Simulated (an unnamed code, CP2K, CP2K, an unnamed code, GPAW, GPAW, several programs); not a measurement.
# KMgF3 from cheap methods to r2SCAN

Aim: run KMgF3 through methods of unlike cost and see what each gets, and at what price.

Method: no spin polarisation, static lattice; gaps from single points on the cell relaxed beforehand with r²SCAN, in CP2K, the unnamed code, GPAW (versions at each run).

**Experimental background.**

From “High-pressure structural, elastic and electronic properties of the scintillator host material, KMgF3”, 2007, arxiv:cond-mat/0703621, for a powder of KMgF3: bulk modulus 71.2 ± 0.2 GPa.

The results are compared with them further down.

## (1) The starting structure

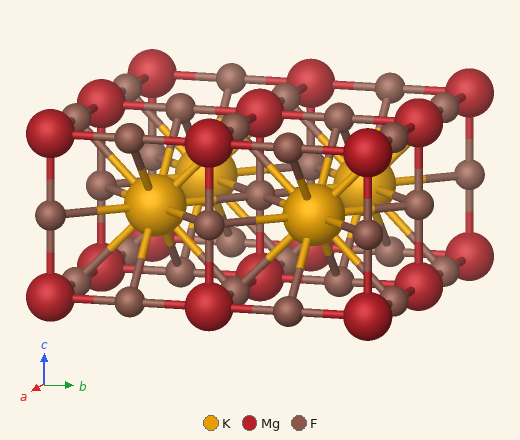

Start, viewed slightly off an axis; potassium amber, magnesium red, fluorine brown. 2×2×1 cells are drawn. Atoms on the faces are drawn again on the opposite ones.

Structure file:

```
CELL_PARAMETERS angstrom
3.98024 0.00000 0.00000
0.00000 3.98024 0.00000
0.00000 0.00000 3.98024
ATOMIC_POSITIONS crystal
K 0.50000 0.50000 0.50000
Mg 0.00000 0.00000 0.00000
F 0.50000 0.00000 0.00000
F 0.00000 0.50000 0.00000
F 0.00000 0.00000 0.50000
```

## (2) PBE/DZVP (small basis, CP2K 2026.2)

A small atomic basis brings errors of its own in gap and pressure, and the grid adds noise to the pressure.

Input file run.inp:

```
&GLOBAL
 PROJECT run
 RUN_TYPE ENERGY_FORCE
 PRINT_LEVEL LOW
&END GLOBAL
&FORCE_EVAL
 METHOD QS
 STRESS_TENSOR ANALYTICAL
 &DFT
  BASIS_SET_FILE_NAME BASIS_MOLOPT
  POTENTIAL_FILE_NAME GTH_POTENTIALS
  &QS
   EXTRAPOLATION USE_GUESS
  &END QS
  &MGRID
   CUTOFF 700
   REL_CUTOFF 50
  &END MGRID
  &XC
   &XC_FUNCTIONAL PBE
   &END XC_FUNCTIONAL
  &END XC
  &KPOINTS
   SCHEME MONKHORST-PACK 5 5 5
   SYMMETRY F
   FULL_GRID F
  &END KPOINTS
  &SCF
   ADDED_MOS 11
   EPS_SCF 1e-6
   MAX_SCF 80
   &DIAGONALIZATION
   &END DIAGONALIZATION
   &MIXING
    METHOD BROYDEN_MIXING
    ALPHA 0.3
   &END MIXING
   &SMEAR
    METHOD FERMI_DIRAC
    ELECTRONIC_TEMPERATURE [K] 232
   &END SMEAR
   &PRINT
    &ITERATION_INFO
    &END ITERATION_INFO
   &END PRINT
  &END SCF
  &PRINT
   &BAND_STRUCTURE
    FILE_NAME bands.bs
    ADDED_MOS 6
    &KPOINT_SET
     UNITS B_VECTOR
     SPECIAL_POINT 0.00000000 0.00000000 0.00000000
     NPOINTS 0
    &END KPOINT_SET
    &KPOINT_SET
     UNITS B_VECTOR
     SPECIAL_POINT 0.00000000 0.50000000 0.00000000
     NPOINTS 0
    &END KPOINT_SET
    &KPOINT_SET
     UNITS B_VECTOR
     SPECIAL_POINT 0.50000000 0.50000000 0.00000000
     NPOINTS 0
    &END KPOINT_SET
    &KPOINT_SET
     UNITS B_VECTOR
     SPECIAL_POINT 0.50000000 0.50000000 0.50000000
     NPOINTS 0
    &END KPOINT_SET
    &KPOINT_SET
     UNITS B_VECTOR
     SPECIAL_POINT 0.25000000 0.00000000 0.00000000
     NPOINTS 0
    &END KPOINT_SET
    &KPOINT_SET
     UNITS B_VECTOR
     SPECIAL_POINT 0.00000000 0.25000000 0.00000000
     NPOINTS 0
    &END KPOINT_SET
    &KPOINT_SET
     UNITS B_VECTOR
     SPECIAL_POINT 0.00000000 0.00000000 0.25000000
     NPOINTS 0
    &END KPOINT_SET
    &KPOINT_SET
     UNITS B_VECTOR
     SPECIAL_POINT 0.25000000 0.25000000 0.00000000
     NPOINTS 0
    &END KPOINT_SET
    &KPOINT_SET
     UNITS B_VECTOR
     SPECIAL_POINT 0.25000000 0.00000000 0.25000000
     NPOINTS 0
    &END KPOINT_SET
    &KPOINT_SET
     UNITS B_VECTOR
     SPECIAL_POINT 0.00000000 0.25000000 0.25000000
     NPOINTS 0
    &END KPOINT_SET
    &KPOINT_SET
     UNITS B_VECTOR
     SPECIAL_POINT 0.25000000 0.25000000 0.25000000
     NPOINTS 0
    &END KPOINT_SET
   &END BAND_STRUCTURE
  &END PRINT
 &END DFT
 &SUBSYS
  &CELL
   A 3.98023556 0.00000000 0.00000000
   B -0.00000000 3.98023556 0.00000000
   C 0.00000000 0.00000000 3.98023556
  &END CELL
  &COORD
   SCALED
   K 0.50000000 0.50000000 0.50000000
   Mg -0.00000000 -0.00000000 -0.00000000
   F 0.50000000 0.00000000 -0.00000000
   F 0.00000000 0.50000000 -0.00000000
   F -0.00000000 0.00000000 0.50000000
  &END COORD
  &KIND K
   BASIS_SET DZVP-MOLOPT-SR-GTH
   POTENTIAL GTH-PBE
  &END KIND
  &KIND Mg
   BASIS_SET DZVP-MOLOPT-SR-GTH
   POTENTIAL GTH-PBE
  &END KIND
  &KIND F
   BASIS_SET DZVP-MOLOPT-SR-GTH
   POTENTIAL GTH-PBE
  &END KIND
 &END SUBSYS
 &PRINT
  &STRESS_TENSOR
  &END STRESS_TENSOR
  &FORCES
  &END FORCES
 &END PRINT
&END FORCE_EVAL
```

On the command line:

```sh
$ cp2k.psmp -i run.inp
```

What it wrote, shortened:

```text
[...]
 CP2K| version string:                                       CP2K version 2026.2
[...]
                             - Atoms:                                          5
[...]
                             - Spherical basis functions:                     62
[...]
 Number of electrons:                                                         40
[...]
     1 NoMix/Diag. 0.30E+00     1.94025746      -164.8060322745 -1.65E+02
[...]
    11 Broy./Diag. 0.30E+00     0.00000071      -164.6230217036 -2.27E-05
  *** SCF run converged in    11 steps ***
[...]
  Overlap energy of the core charge distribution:               0.00000000000000
  Self energy of the core charge distribution:               -396.40819870917346
  Core Hamiltonian energy:                                    111.66848451677880
  Hartree energy:                                             147.39030042169307
  Exchange-correlation energy:                                -27.27360793290406
  Electronic entropic energy:                                  -0.00000000000002
  Fermi energy:                                                 0.08317785527211
  Total energy:                                              -164.62302170360570
  Total energy (extrapolated to T->0):                       -164.62302170360570
[...]
 ENERGY| Total FORCE_EVAL ( QS ) energy [hartree]           -164.623021279944879
 FORCES| Atomic forces [hartree/bohr]
 FORCES|   Atom     x               y               z               |f|
 FORCES|      1  5.92325894E-11  5.92343396E-11  5.92482849E-11   1.02603927E-10
 FORCES|      2  1.16444089E-08  1.16443994E-08  1.16443872E-08   2.01686899E-08
 FORCES|      3  8.14426675E-10  7.04477103E-10  7.04946653E-10   1.28706200E-09
 FORCES|      4  7.04923123E-10  8.14425490E-10  7.04488629E-10   1.28705467E-09
 FORCES|      5  7.04464133E-10  7.04922391E-10  8.14428242E-10   1.28704260E-09
 FORCES| Sum     1.39274554E-08  1.39274588E-08  1.39274990E-08
 FORCES| Total atomic force                                       2.41230875E-08
 STRESS| Analytical stress tensor [bar]
 STRESS|                        x                   y                   z
 STRESS|      x        5.99767828646E+04   2.51808600393E-03   2.51808622790E-03
 STRESS|      y        2.51808600393E-03   5.99767828647E+04   2.51808611782E-03
 STRESS|      z        2.51808622790E-03   2.51808611782E-03   5.99767828646E+04
 STRESS| 1/3 Trace                                             5.99767828646E+04
 STRESS| Determinant                                           2.15749351952E+14
[...]
```

Run time: 16 s. Hardware: 2 threads of Arm Neoverse V1, shared host; peak memory 0.37 GiB.

Gap 7.37 eV; pressure 6.0 GPa.

Further single points at scaled volumes (the reference cell, shape and fractional coordinates held; logs not shown):

| volume (Å³/atom) | energy (meV/atom, from the lowest) |
| --- | --- |
| 11.10 | 129.2 |
| 11.85 | 52.5 |
| 12.61 | 10.2 |
| 13.37 | 0.0 |
| 14.12 | 2.1 |

No fit is made from these points.

## (3) PBE/SZV (small basis, CP2K 2026.2)

Input file run.inp:

```
&GLOBAL
 PROJECT run
 RUN_TYPE ENERGY_FORCE
 PRINT_LEVEL LOW
&END GLOBAL
&FORCE_EVAL
 METHOD QS
 STRESS_TENSOR ANALYTICAL
 &DFT
  BASIS_SET_FILE_NAME BASIS_MOLOPT
  POTENTIAL_FILE_NAME GTH_POTENTIALS
  &QS
   EXTRAPOLATION USE_GUESS
  &END QS
  &MGRID
   CUTOFF 700
   REL_CUTOFF 50
  &END MGRID
  &XC
   &XC_FUNCTIONAL PBE
   &END XC_FUNCTIONAL
  &END XC
  &KPOINTS
   SCHEME MONKHORST-PACK 5 5 5
   SYMMETRY F
   FULL_GRID F
  &END KPOINTS
  &SCF
   ADDED_MOS 11
   EPS_SCF 1e-6
   MAX_SCF 80
   &DIAGONALIZATION
   &END DIAGONALIZATION
   &MIXING
    METHOD BROYDEN_MIXING
    ALPHA 0.3
   &END MIXING
   &SMEAR
    METHOD FERMI_DIRAC
    ELECTRONIC_TEMPERATURE [K] 232
   &END SMEAR
   &PRINT
    &ITERATION_INFO
    &END ITERATION_INFO
   &END PRINT
  &END SCF
  &PRINT
   &BAND_STRUCTURE
    FILE_NAME bands.bs
    ADDED_MOS 6
    &KPOINT_SET
     UNITS B_VECTOR
     SPECIAL_POINT 0.00000000 0.00000000 0.00000000
     NPOINTS 0
    &END KPOINT_SET
    &KPOINT_SET
     UNITS B_VECTOR
     SPECIAL_POINT 0.00000000 0.50000000 0.00000000
     NPOINTS 0
    &END KPOINT_SET
    &KPOINT_SET
     UNITS B_VECTOR
     SPECIAL_POINT 0.50000000 0.50000000 0.00000000
     NPOINTS 0
    &END KPOINT_SET
    &KPOINT_SET
     UNITS B_VECTOR
     SPECIAL_POINT 0.50000000 0.50000000 0.50000000
     NPOINTS 0
    &END KPOINT_SET
    &KPOINT_SET
     UNITS B_VECTOR
     SPECIAL_POINT 0.25000000 0.00000000 0.00000000
     NPOINTS 0
    &END KPOINT_SET
    &KPOINT_SET
     UNITS B_VECTOR
     SPECIAL_POINT 0.00000000 0.25000000 0.00000000
     NPOINTS 0
    &END KPOINT_SET
    &KPOINT_SET
     UNITS B_VECTOR
     SPECIAL_POINT 0.00000000 0.00000000 0.25000000
     NPOINTS 0
    &END KPOINT_SET
    &KPOINT_SET
     UNITS B_VECTOR
     SPECIAL_POINT 0.25000000 0.25000000 0.00000000
     NPOINTS 0
    &END KPOINT_SET
    &KPOINT_SET
     UNITS B_VECTOR
     SPECIAL_POINT 0.25000000 0.00000000 0.25000000
     NPOINTS 0
    &END KPOINT_SET
    &KPOINT_SET
     UNITS B_VECTOR
     SPECIAL_POINT 0.00000000 0.25000000 0.25000000
     NPOINTS 0
    &END KPOINT_SET
    &KPOINT_SET
     UNITS B_VECTOR
     SPECIAL_POINT 0.25000000 0.25000000 0.25000000
     NPOINTS 0
    &END KPOINT_SET
   &END BAND_STRUCTURE
  &END PRINT
 &END DFT
 &SUBSYS
  &CELL
   A 3.98023556 0.00000000 0.00000000
   B -0.00000000 3.98023556 0.00000000
   C 0.00000000 0.00000000 3.98023556
  &END CELL
  &COORD
   SCALED
   K 0.50000000 0.50000000 0.50000000
   Mg -0.00000000 -0.00000000 -0.00000000
   F 0.50000000 0.00000000 -0.00000000
   F 0.00000000 0.50000000 -0.00000000
   F -0.00000000 0.00000000 0.50000000
  &END COORD
  &KIND K
   BASIS_SET SZV-MOLOPT-SR-GTH
   POTENTIAL GTH-PBE
  &END KIND
  &KIND Mg
   BASIS_SET SZV-MOLOPT-SR-GTH
   POTENTIAL GTH-PBE
  &END KIND
  &KIND F
   BASIS_SET SZV-MOLOPT-SR-GTH
   POTENTIAL GTH-PBE
  &END KIND
 &END SUBSYS
 &PRINT
  &STRESS_TENSOR
  &END STRESS_TENSOR
  &FORCES
  &END FORCES
 &END PRINT
&END FORCE_EVAL
```

On the command line:

```sh
$ cp2k.psmp -i run.inp
```

What it wrote, shortened:

```text
[...]
 CP2K| version string:                                       CP2K version 2026.2
[...]
                             - Atoms:                                          5
[...]
                             - Spherical basis functions:                     22
[...]
 Number of electrons:                                                         40
[...]
     1 NoMix/Diag. 0.30E+00     1.96631399      -164.7781121458 -1.65E+02
[...]
    12 Broy./Diag. 0.30E+00     0.00000096      -164.3956103067 -2.79E-06
  *** SCF run converged in    12 steps ***
[...]
  Overlap energy of the core charge distribution:               0.00000000000000
  Self energy of the core charge distribution:               -396.40819870917346
  Core Hamiltonian energy:                                    115.64369650811776
  Hartree energy:                                             144.25964059833410
  Exchange-correlation energy:                                -27.89074870401991
  Electronic entropic energy:                                  -0.00000000000000
  Fermi energy:                                                 0.27927701751258
  Total energy:                                              -164.39561030674156
  Total energy (extrapolated to T->0):                       -164.39561030674156
[...]
 ENERGY| Total FORCE_EVAL ( QS ) energy [hartree]           -164.395609445175921
 FORCES| Atomic forces [hartree/bohr]
 FORCES|   Atom     x               y               z               |f|
 FORCES|      1 -4.69639156E-09 -4.69639676E-09 -4.69639482E-09   8.13439368E-09
 FORCES|      2  1.14826726E-08  1.14826426E-08  1.14826945E-08   1.98885677E-08
 FORCES|      3  2.25801564E-09  1.09687510E-09  1.09235541E-09   2.73770158E-09
 FORCES|      4  1.09233477E-09  2.25798797E-09  1.09685618E-09   2.73766295E-09
 FORCES|      5  1.09684821E-09  1.09234981E-09  2.25799537E-09   2.73767186E-09
 FORCES| Sum     1.12334797E-08  1.12334588E-08  1.12335066E-08
 FORCES| Total atomic force                                       1.94569610E-08
[...]
```

It took 8.4 s on 2 threads of Arm Neoverse V1, shared host; peak memory 0.29 GiB.

Gap 4.93 eV; pressure 9.9 GPa.

Further single points at scaled volumes (the reference cell, shape and fractional coordinates held; logs not shown):

| volume (Å³/atom) | energy (meV/atom, from the lowest) |
| --- | --- |
| 11.10 | 206.1 |
| 11.85 | 101.3 |
| 12.61 | 37.7 |
| 13.37 | 10.7 |
| 14.12 | 0.0 |

The lowest point lies at the end of the range, so no fit is made.

(Continued in part 2 of 2.)
